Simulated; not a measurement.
# B2O3 (Cmc2_1): V_O (site 1), q = +1, part 2 of 3

Wanted: the geometry of V_O (site 1) at charge +1 in B2O3 (Cmc2_1), and the states that it brings. We take a cell of 40 host atoms with 1 O taken out.

Plane-wave PAW DFT, PBEsol and PBE0 form with 0.329 exact exchange; relaxation and single points of a defect supercell at fixed charge in a uniform background.

So far. Step 2 (The atoms on their starting sites, PBEsol): The largest moments in the atoms' spheres: B10 0.08, B8 0.08, O25 0.04, O37 0.04, O28 0.03, O34 0.03 μB.

## 3. Relaxing the atoms

Level of this step: plane-wave PAW DFT, PBEsol; relaxation of all atoms of a supercell at fixed charge in a uniform background.

Each atom starts 0.05 Å or so off its site in a random direction: a symmetric start keeps its symmetry, and would miss off-centre moves and Jahn–Teller distortions.

qp1_M1.relax/input.yaml reads:

```yaml
crystal:
  lattice:
    - [0.0, -4.62425029, -4.13440522]
    - [7.82613652, 0.0, -4.13440522]
    - [7.82613652, -4.62425029, 0.0]
  atoms:
    - { symbol: B, position: [0.05418, 0.378129, 0.287008] }
    - { symbol: B, position: [0.05418, 0.378129, 0.787008] }
    - { symbol: B, position: [0.55418, 0.878129, 0.287008] }
    - { symbol: B, position: [0.55418, 0.878129, 0.787008] }
    - { symbol: B, position: [0.128129, 0.80418, 0.030683] }
    - { symbol: B, position: [0.128129, 0.80418, 0.530683] }
    - { symbol: B, position: [0.628129, 0.30418, 0.030683] }
    - { symbol: B, position: [0.628129, 0.30418, 0.530683] }
    - { symbol: B, position: [0.462992, 0.469317, 0.19582] }
    - { symbol: B, position: [0.462992, 0.469317, 0.69582] }
    - { symbol: B, position: [0.962992, 0.969317, 0.19582] }
    - { symbol: B, position: [0.962992, 0.969317, 0.69582] }
    - { symbol: B, position: [0.219317, 0.212992, 0.121871] }
    - { symbol: B, position: [0.219317, 0.212992, 0.621871] }
    - { symbol: B, position: [0.719317, 0.712992, 0.121871] }
    - { symbol: B, position: [0.719317, 0.712992, 0.621871] }
    - { symbol: O, position: [0.127588, 0.372402, 0.127598] }
    - { symbol: O, position: [0.127588, 0.372402, 0.627598] }
    - { symbol: O, position: [0.627588, 0.872402, 0.127598] }
    - { symbol: O, position: [0.627588, 0.872402, 0.627598] }
    - { symbol: O, position: [0.122402, 0.877588, 0.122412] }
    - { symbol: O, position: [0.122402, 0.877588, 0.622412] }
    - { symbol: O, position: [0.622402, 0.377588, 0.122412] }
    - { symbol: O, position: [0.622402, 0.377588, 0.622412] }
    - { symbol: O, position: [0.460547, 0.120849, 0.169746] }
    - { symbol: O, position: [0.460547, 0.120849, 0.669746] }
    - { symbol: O, position: [0.960547, 0.620849, 0.169746] }
    - { symbol: O, position: [0.960547, 0.620849, 0.669746] }
    - { symbol: O, position: [0.370849, 0.710547, 0.498859] }
    - { symbol: O, position: [0.370849, 0.710547, 0.998859] }
    - { symbol: O, position: [0.870849, 0.210547, 0.498859] }
    - { symbol: O, position: [0.870849, 0.210547, 0.998859] }
    - { symbol: O, position: [0.080254, 0.001141, 0.289453] }
    - { symbol: O, position: [0.080254, 0.001141, 0.789453] }
    - { symbol: O, position: [0.580254, 0.501141, 0.289453] }
    - { symbol: O, position: [0.580254, 0.501141, 0.789453] }
    - { symbol: O, position: [0.251141, 0.330254, 0.379151] }
    - { symbol: O, position: [0.251141, 0.330254, 0.879151] }
    - { symbol: O, position: [0.751141, 0.830254, 0.379151] }
    - { symbol: O, position: [0.751141, 0.830254, 0.879151] }
  supercell: [1, 1, 1]
  defects: [{ vacancy: 23 }]
total_charge: 1
basis:
  ecutwfc: 420
  xc_grid: 2
hamiltonian:
  xc: pbesol
kpoints:
  mp_grid: { grid: [1, 1, 1] }
magnetization:
  spin_polarized: true
  initial_magnetization: 1
  spin_locking: { lock_magnetization: hard }
scf:
  occupations: { method: fixed }
  max_iter: 100
output:
  forces: true
  charged_corrections:
    epsilon: [3.12, 2.97, 3.02]
    static_epsilon: [6.32, 6.24, 6.26]
    defect_position: [0.622402, 0.377588, 0.622412]
relax:
  f_tol: 0.02
  max_steps: 60
  random_displacement: { amplitude: 0.05, seed: 19 }
checkpoint:
  write: "../qp1_M1.relax.run"
  compress: false
  write_wavefunctions: true
  write_every: 100000
```

Command:

```console
$ dft run input.yaml --threads 4 --pin off --max-ram 9420MiB --backend cpu --events-out ev --progress --plain --runs-dir out
```

Numbers of over 12 decimals in the logs are rounded to 6 here.

Output:

```text
[...]
Crystal: 39 atoms, lattice volume = 299.248 Å³
Basis set: ecut = 420 eV, 5865 PW (Γ), exchange–correlation on 90×120×128 points (8 copies of the dense FFT grid, shifted against one another)
Bands: 132, of which v1, the nominal top of the filled ones, is band 93 counted from 1 (92 counted from 0)
Symmetry: 1 space group operations
k-points: 1
[...]
Starting moments: Σ|m| = 1 μB on 39 of 39 sites
[...]
SCF iter   1: F=—  HF=-15393.229345 eV  |F-HF|=—  |Δ(HF+E_count)|=         —  Δρ=6.87e-2 (↑6.59e-2 ↓6.87e-2)  dr2=4.22e1  dr2_m=1.71e-1  M=1.000 μB ∫|m|=1.010 μB  β_m=0.30  ethr=3.10e-3  ⟨swp⟩=6.0  Hψ=894  notcnv=0  defer=72
[...]
SCF iter   9: F=-15380.506266 eV  HF=-15380.506266 eV  |F-HF|=3.43e-7  |Δ(HF+E_count)|=   2.23e-6  Δρ=1.40e-5 (↑1.36e-5 ↓1.40e-5)  dr2=1.92e-6  dr2_m=6.00e-9  M=1.000 μB ∫|m|=1.037 μB  ethr=5.41e-9  ⟨swp⟩=4.0  Hψ=720  notcnv=0
SCF 1 converged in 9 iterations: F = -15380.506266 eV  dr2 = 1.92e-6
[...]
relax step   1: F+E_penalty+E_count = -15380.50626590 eV  Δ(F+E_penalty+E_count) = +0.000e0 eV  max|allowed force component| = 3.270e0 eV/Å  Δτ_max = 0.0000 Å  (9 SCF iters, dr2 threshold 1.00e-5 eV, accepted)
[...]
relax step   2: F+E_penalty+E_count = -15382.01551285 eV  Δ(F+E_penalty+E_count) = -1.509e0 eV  max|allowed force component| = 2.081e0 eV/Å  Δτ_max = 0.1199 Å  (6 SCF iters, dr2 threshold 1.00e-4 eV, accepted)
relax step   3: F+E_penalty+E_count = -15382.68661787 eV  Δ(F+E_penalty+E_count) = -6.711e-1 eV  max|allowed force component| = 1.161e0 eV/Å  Δτ_max = 0.1812 Å  (6 SCF iters, dr2 threshold 1.00e-4 eV, accepted)
relax step   4: F+E_penalty+E_count = -15382.79364925 eV  Δ(F+E_penalty+E_count) = -1.070e-1 eV  max|allowed force component| = 1.861e-1 eV/Å  Δτ_max = 0.1094 Å  (5 SCF iters, dr2 threshold 1.00e-4 eV, accepted)
relax step   5: F+E_penalty+E_count = -15382.80300432 eV  Δ(F+E_penalty+E_count) = -9.355e-3 eV  max|allowed force component| = 2.056e-2 eV/Å  Δτ_max = 0.0136 Å  (5 SCF iters, dr2 threshold 2.16e-6 eV, accepted)
[...]
relax step   6: F+E_penalty+E_count = -15382.80314137 eV  Δ(F+E_penalty+E_count) = -1.370e-4 eV  max|allowed force component| = 6.016e-3 eV/Å  Δτ_max = 0.0026 Å  (5 SCF iters, accepted)
NSCF: frozen V_eff on 1 k-points
the band table was solved once a step of the walk had ended and its energy, with any forces and stress, was formed, with the checks that follow a solve (1546 applications of the Hamiltonian). They found nothing against the state; [...]
SCF converged after 5 iterations
Magnetization: 1.0000 μB (93.0000 up, 92.0000 down)
Absolute magnetization: 1.0378 μB (∫|ρ↑−ρ↓|, with the PAW one-centre terms)
[...]
Per-site moments (μB) at R_I (Å): [(0.000525479, 0.568772), (-8.624768721912312e-5, 0.567178), (-0.000211195, 0.568153), [... 36 left out ...]
Free energy (F): -15382.803141 eV
[...]
Internal energy: -15382.803141 eV  (E = F + TS)
E sigma→0 (E₀):  -15382.803141 eV
Fermi energy:    8.012914 (↑ 8.012914, ↓ 5.309837) eV
[...]
--- Forces (eV/Å), atoms counted from 1 ---
  atom   1  B     -0.00063316    -0.00023026    -0.00068368
  atom   2  B      0.00189513    -0.00035561     0.00056664
  atom   3  B      0.00133682     0.00167671    -0.00011417
  atom   4  B     -0.00017560     0.00103608     0.00105323
  atom   5  B     -0.00199133     0.00081857     0.00033804
  atom   6  B      0.00082284     0.00117755     0.00009090
  atom   7  B     -0.00031527     0.00031028    -0.00290949
  atom   8  B     -0.00158162    -0.00486248    -0.00117240
  atom   9  B     -0.00094800     0.00191287     0.00019614
  atom  10  B     -0.00386259    -0.00601522    -0.00095026
  atom  11  B      0.00153293     0.00073709     0.00016789
  atom  12  B      0.00043989    -0.00043030    -0.00242000
  atom  13  B      0.00002252     0.00214611     0.00093596
  atom  14  B     -0.00239882     0.00103009     0.00112736
  atom  15  B     -0.00189100     0.00160955    -0.00156133
  atom  16  B      0.00055781     0.00044296     0.00061013
  atom  17  O      0.00243919    -0.00042887     0.00066033
  atom  18  O      0.00031558     0.00139675     0.00060915
  atom  19  O     -0.00012655     0.00010429    -0.00041809
  atom  20  O     -0.00215425    -0.00043232     0.00015398
  atom  21  O      0.00019114    -0.00080460    -0.00039446
  atom  22  O     -0.00093086     0.00214271     0.00114075
  atom  23  O      0.00103388     0.00191145     0.00113660
  atom  24  O     -0.00040187    -0.00076732     0.00101855
[...]
atom  32  O     -0.00083612    -0.00060634     0.00064218
  atom  33  O     -0.00018058    -0.00084046    -0.00099779
  atom  34  O     -0.00149548    -0.00114780     0.00131557
  atom  35  O      0.00350537     0.00015785    -0.00081602
  atom  36  O      0.00231088    -0.00179263    -0.00013285
  atom  37  O      0.00261690     0.00026697     0.00173236
  atom  38  O     -0.00162884     0.00033001    -0.00097584
  atom  39  O      0.00093854    -0.00115772     0.00118746
  max |Σ_I F_I| component: 9.20e-5 eV/Å
[...]
F Makov-Payne    = -15382.323899  (F + E_corr1; no measured alignment; for a localised charge, not one spread in a band: unchecked)
[...]
--- Band table (eV) ---
[...]
--- Relaxed structure (6 steps of the walk, 6 accepted, 0 SCFs on fresh bases) ---
  F+E_penalty+E_count = -15382.80314137 eV   max|allowed force component| = 6.016e-3 eV/Å
  atoms:
    - { symbol: B, position: [0.055291, 0.382511, 0.284788] }
    - { symbol: B, position: [0.052869, 0.379773, 0.784154] }
    - { symbol: B, position: [0.557938, 0.879669, 0.283968] }
    - { symbol: B, position: [0.557103, 0.872886, 0.788748] }
    - { symbol: B, position: [0.130932, 0.805771, 0.029830] }
    - { symbol: B, position: [0.124188, 0.807574, 0.528332] }
    - { symbol: B, position: [0.631749, 0.299213, 0.033613] }
    - { symbol: B, position: [0.630089, 0.297419, 0.515808] }
    - { symbol: B, position: [0.460846, 0.470909, 0.191711] }
    - { symbol: B, position: [0.443952, 0.483551, 0.701887] }
    - { symbol: B, position: [0.967286, 0.969435, 0.193472] }
    - { symbol: B, position: [0.965295, 0.965672, 0.700029] }
    - { symbol: B, position: [0.219483, 0.210507, 0.126389] }
    - { symbol: B, position: [0.217563, 0.215079, 0.619501] }
    - { symbol: B, position: [0.722292, 0.715272, 0.119608] }
    - { symbol: B, position: [0.723346, 0.714498, 0.616729] }
    - { symbol: O, position: [0.122877, 0.369156, 0.131790] }
    - { symbol: O, position: [0.125971, 0.373121, 0.626133] }
    - { symbol: O, position: [0.626143, 0.874029, 0.125231] }
    - { symbol: O, position: [0.624549, 0.867466, 0.630107] }
    - { symbol: O, position: [0.127043, 0.879840, 0.119416] }
    - { symbol: O, position: [0.120627, 0.883229, 0.616619] }
    - { symbol: O, position: [0.621227, 0.382645, 0.116023] }
    - { symbol: O, position: [0.461848, 0.119675, 0.171749] }
    - { symbol: O, position: [0.464064, 0.122094, 0.667688] }
    - { symbol: O, position: [0.961515, 0.622819, 0.169804] }
    - { symbol: O, position: [0.961229, 0.621752, 0.668518] }
    - { symbol: O, position: [0.372387, 0.709092, 0.498457] }
    - { symbol: O, position: [0.372282, 0.711006, 0.998226] }
    - { symbol: O, position: [0.868417, 0.216641, 0.504210] }
    - { symbol: O, position: [0.873511, 0.210802, 0.998205] }
    - { symbol: O, position: [0.082266, 0.001040, 0.288236] }
    - { symbol: O, position: [0.083255, 0.001041, 0.788469] }
    - { symbol: O, position: [0.580672, 0.500798, 0.290172] }
    - { symbol: O, position: [0.590029, 0.495050, 0.782595] }
    - { symbol: O, position: [0.252249, 0.330714, 0.377519] }
    - { symbol: O, position: [0.254594, 0.331597, 0.877152] }
    - { symbol: O, position: [0.754884, 0.829475, 0.376427] }
    - { symbol: O, position: [0.754002, 0.827511, 0.879584] }
```

Wall time 12 s (4 threads of Arm Neoverse V1, shared host); peak memory 0.6 GiB.

Relaxation path:

```csv
step,energy less that of the first step (eV),largest force component (eV/Å)
1,0.0000,3.2700
2,-1.5092,2.0808
3,-2.1804,1.1608
4,-2.2874,0.1861
5,-2.2967,0.0206
6,-2.2969,0.0060
```

The atoms that moved most (Å, from the sites as typed, ahead of the random displacement, the mean shift of all atoms taken out):

```csv
atom,dx,dy,dz,length
B10,0.165,0.058,0.025,0.176
B8,-0.164,0.058,0.025,0.175
O35,-0.096,-0.016,-0.010,0.097
O30,0.095,-0.016,-0.010,0.097
O20,-0.013,0.000,0.038,0.040
O17,0.013,0.000,0.038,0.040
B7,-0.010,-0.032,0.011,0.036
B12,0.010,-0.032,0.011,0.035
```

The relaxed structure:

```xyz
39
Lattice="0.0000 -4.6243 -4.1344 7.8261 0.0000 -4.1344 7.8261 -4.6243 0.0000" Properties=species:S:1:pos:R:3 pbc="T T T"
B     5.2224   -1.5726   -1.8100
B     9.1091   -3.8706   -1.7887
B     9.1068   -3.8932   -5.9436
B    13.0042   -6.2236   -5.9122
B     6.5395   -0.7434   -3.8727
B    10.4550   -3.0174   -3.8523
B     2.6047   -3.0768   -3.8490
B     6.3644   -5.2989   -3.8347
B     5.1858   -3.0176   -3.8523
B     9.2774   -5.2986   -3.8347
B     9.1011   -5.3676   -8.0072
B    13.0360   -7.7009   -7.9834
B     2.6366   -1.5994   -1.7778
B     6.5315   -3.8708   -1.7887
B     6.5339   -3.8932   -5.9435
B    10.4184   -6.1968   -5.9446
O     3.9205   -1.1776   -2.0343
O     7.8203   -3.4779   -2.0634
O     7.8203   -3.4745   -6.2023
O    11.7202   -5.8018   -6.1686
O     7.8203   -1.1397   -4.1629
O    11.7380   -3.4092   -4.1503
O     3.9026   -3.4092   -4.1504
O     2.2807   -2.9299   -2.4043
O     6.1809   -5.2335   -2.4234
O     6.2032   -5.2315   -6.5503
O    10.0978   -7.5364   -6.5447
O     9.4504   -4.0270   -4.4713
O    13.3767   -6.3376   -4.4788
O     5.6415   -6.3474   -4.4861
O     9.4619   -8.6553   -4.4830
O     2.2639   -1.7133   -0.3444
O     6.1788   -4.0311   -0.3485
O     6.1902   -4.0270   -4.4712
O     9.9990   -6.3474   -4.4862
O     5.5427   -2.9122   -2.4102
O     9.4598   -5.2335   -2.4236
O     9.4376   -5.2315   -6.5504
O    13.3600   -7.5541   -6.5386
```

The largest force component ends at 0.0060 eV/Å, within the tolerance of 0.02 eV/Å. The energy fell by 2.30 eV, counted from the randomly displaced start.

Neighbours of the ideal centre at the end:

```csv
atom,distance (Å)
B10,1.551
B8,1.561
O35,2.279
O30,2.290
O28,2.396
O34,2.404
O37,2.423
O25,2.431
```

## 4. Single point

The energy is taken again at one point at (¼, ¼, ¼), on the same structure. This run also reports how far each state near the gap is spread, and the spin density at the nuclei.

The sampling is now one point at (¼, ¼, ¼).

qp1_M1.quarter/input.yaml reads:

```yaml
crystal:
  checkpoint: "../qp1_M1.relax.run"
  host: checkpoint
total_charge: 1
basis:
  ecutwfc: 420
  xc_grid: 2
hamiltonian:
  xc: pbesol
kpoints:
  mp_grid: { grid: [1, 1, 1], shift: [0.25, 0.25, 0.25] }
magnetization:
  spin_polarized: true
  initial_magnetization: 1
  spin_locking: { lock_magnetization: hard }
scf:
  occupations: { method: fixed }
  max_iter: 100
output:
  forces: true
  charged_corrections:
    epsilon: [3.12, 2.97, 3.02]
    static_epsilon: [6.32, 6.24, 6.26]
    defect_position: [0.622402, 0.377588, 0.622412]
  eigenvalues: true
  eigenstates: { localisation: true }
  populations: true
  efg: {}
  write_density: true
  write_potential: true
  volumetric_format: npy
checkpoint:
  read: "../qp1_M1.relax.run"
  write: "../qp1_M1.quarter.run"
  compress: false
  write_wavefunctions: false
  write_every: 100000
```

Output:

```text
[...]
crystal.checkpoint: the structure is that of <dir>, a `relax` run, at its step 6: its result, under pbesol at a charge of 1 e; 39 atoms read, 0 with a starting moment; crystal.structure_sha256 for this input is
[...]
Crystal: 39 atoms, lattice volume = 299.248 Å³
Basis set: ecut = 420 eV, 5865 PW (Γ), exchange–correlation on 90×120×128 points (8 copies of the dense FFT grid, shifted against one another)
Bands: 132, of which v1, the nominal top of the filled ones, is band 93 counted from 1 (92 counted from 0)
Symmetry: 1 space group operations
[...]
k-points: 1
[...]
Starting moments: Σ|m| = 1 μB on 39 of 39 sites; this step starts from the density that it was given
[...]
iter 1 solved again at ethr=1.69e-6 eV; its pass at ethr=3.10e-3 eV (dr2=3.12e-3 eV) is discarded
[...]
atom  37  O  V_zz =   -11.853614   η = 0.1448   by run symmetry: allowed
[...]
--- Band table (eV) ---
[...]
--- Löwdin populations: 39 sites ---
  site symbol       q [e]    m [muB]
     0      B      2.3885     0.0032
     1      B      2.3855     0.0004
     2      B      2.3882     0.0012
  [... 4 atoms left out ...]
     7      B      2.4929     0.3837
  [... 1 atom left out ...]
     9      B      2.4868     0.3753
  [... 4 atoms left out ...]
    14      B      2.3882     0.0009
  [... 9 atoms left out ...]
    24      O      6.2675     0.0280
  [... 2 atoms left out ...]
    27      O      6.2747     0.0228
  [... 1 atom left out ...]
    29      O      6.2719     0.0255
  [... 3 atoms left out ...]
    33      O      6.2746     0.0253
    34      O      6.2721     0.0287
  [... 1 atom left out ...]
    36      O      6.2674     0.0243
  [... 2 atoms left out ...]
  spilling = 0.007317 (of n_electrons = 185.000000)
[key lines of the parts left out:]
SCF converged after 7 iterations
Magnetization: 1.0000 μB (93.0000 up, 92.0000 down)
Free energy (F): -15382.957823 eV
Fermi energy:    8.082454 (↑ 8.082454, ↓ 5.374171) eV
```

The job ended after 9.3 s (4 threads; peak memory 0.75 GiB; 35 s of CPU time).

Under PBEsol at one point at (¼, ¼, ¼) the largest force component on this structure is 0.11 eV/Å, so it isn't at rest in these settings.

States next to the filling edge at the first k-point, on the run's own zero (eigenstates.tsv). The participation number counts the atoms that a state is spread over, of 39; bands count from 0.

```csv
spin,band,energy (eV),occupation,participation,largest share on,share
down,86,5.017,1.00,11.4,O20,0.17
down,87,5.088,1.00,8.8,O18,0.25
down,88,5.133,1.00,14.3,O23,0.14
down,89,5.177,1.00,12.6,O21,0.17
down,90,5.266,1.00,10.0,O22,0.19
down,91,5.374,1.00,11.9,O21,0.19
down,92,9.607,0.00,5.0,B8,0.30
down,93,12.629,0.00,4.9,B10,0.31
down,94,14.217,0.00,33.3,O30,0.05
down,95,14.329,0.00,28.5,B2,0.07
down,96,14.476,0.00,31.8,B9,0.06
up,87,5.079,1.00,8.9,O18,0.25
up,88,5.122,1.00,14.0,O23,0.15
up,89,5.169,1.00,12.5,O21,0.17
up,90,5.259,1.00,10.0,O22,0.19
up,91,5.369,1.00,11.8,O21,0.19
up,92,8.082,1.00,5.4,B8,0.29
up,93,11.435,0.00,4.4,B10,0.33
up,94,14.093,0.00,30.0,B8,0.07
up,95,14.277,0.00,28.7,O37,0.06
up,96,14.387,0.00,27.9,B14,0.07
up,97,14.616,0.00,30.5,B13,0.07
```

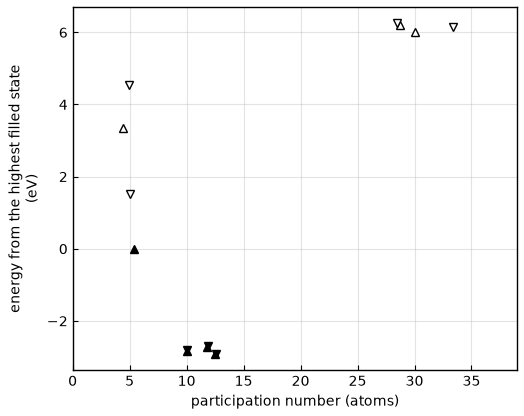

States next to the filling edge at the first k-point: energy against spread. Filled marks are occupied, open marks empty; triangles up and down are the spins.

Under PBEsol at one point at (¼, ¼, ¼), the highest filled state is spin up, spread over 5 of 39 atoms, and the lowest empty one, 1.52 eV above it, is spin down, spread over 5 of 39 atoms.

Löwdin populations of the atoms near the centre, and their excess over far atoms of the same element, which can also hold differences between inequivalent host sites (the log counts sites from 0):

```csv
atom,distance from the centre (Å),electrons,excess
B10,1.55,2.487,0.097
B8,1.56,2.493,0.104
O35,2.28,6.272,-0.055
O30,2.29,6.272,-0.055
O28,2.40,6.275,-0.052
O34,2.40,6.275,-0.052
O37,2.42,6.267,-0.060
O25,2.43,6.268,-0.059
```

The largest moments in the atoms' spheres: B8 0.07, B10 0.07, O35 0.02, O25 0.02, O34 0.02, O30 0.02 μB.

Isotropic hyperfine couplings from the contact spin densities (Fermi contact term with core polarisation, no dipolar part), the largest:

```csv
atom,isotope,distance from the centre (Å),contact spin density (e/Å³),A (MHz)
B8,11B,1.56,0.729,155.0
B10,11B,1.55,0.685,145.5
O28,17O,2.40,0.556,-49.9
O34,17O,2.40,0.507,-45.6
O37,17O,2.42,0.327,-29.4
O30,17O,2.29,0.315,-28.3
O25,17O,2.43,0.309,-27.7
O35,17O,2.28,0.276,-24.8
B6,11B,3.81,0.0490,10.4
O17,17O,4.40,0.114,-10.2
```

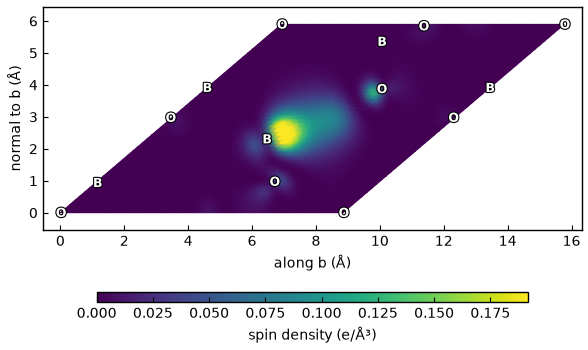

Spin density in the bc plane at fractional x = 0.622, through the centre, with atoms of B and O within 0.45 Å of it.

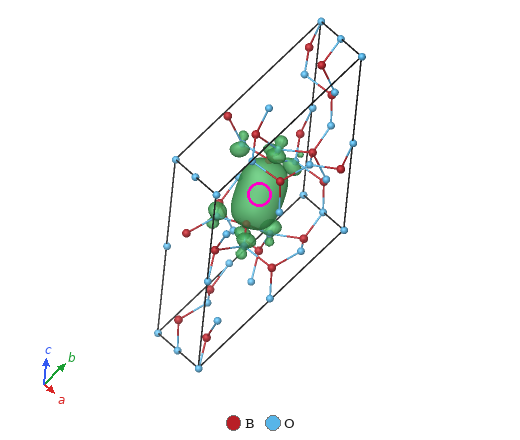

Surface of spin density = 0.025 e/Å³, which holds about 70 % of the integral of its size. A ring marks the centre wherever it is empty. Bonds to atoms that aren't drawn are left out.

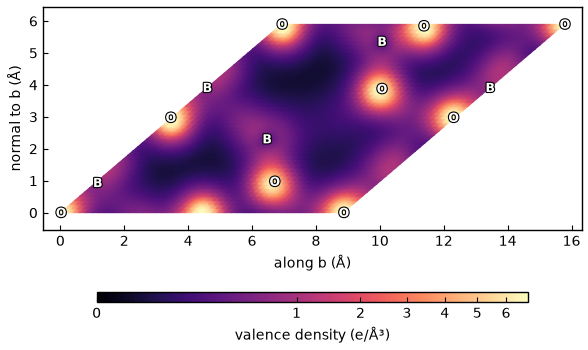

Valence density in the bc plane at fractional x = 0.622, through the centre, with atoms of B and O within 0.45 Å of it. It is the smooth field of the valence electrons, not physical close to the nuclei. The colour scale is stretched toward low values.

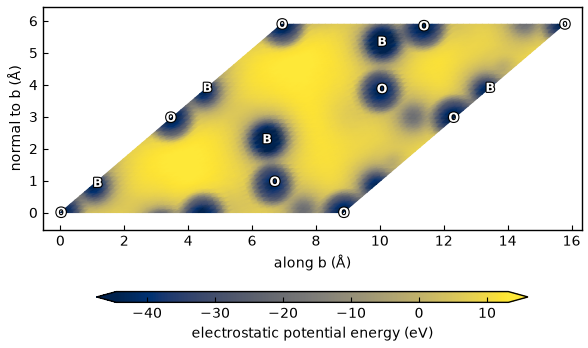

Electrostatic potential energy in the bc plane at fractional x = 0.622, through the centre, with atoms of B and O within 0.45 Å of it. With pseudopotentials it is smooth inside the atoms' cores, unlike the true potential.

(Part 2 of 3 ends here.)

[Logs are printed without paths, hosts, clocks, repeated set-up lines and the standing remarks that a program may print on its own settings, such as how far it seeks lower states.]

[Hosts, paths, dates, database ids (printed as entryN), source tags and the programs' standing remarks are cut or masked in the printed files.]

[A defect's name tells the site on which it was built; relaxed atoms can leave that site.]

[For some hosts the program warned that the k-mesh of the response run may be too coarse for force constants and the static dielectric constant; such warnings are not shown here.]
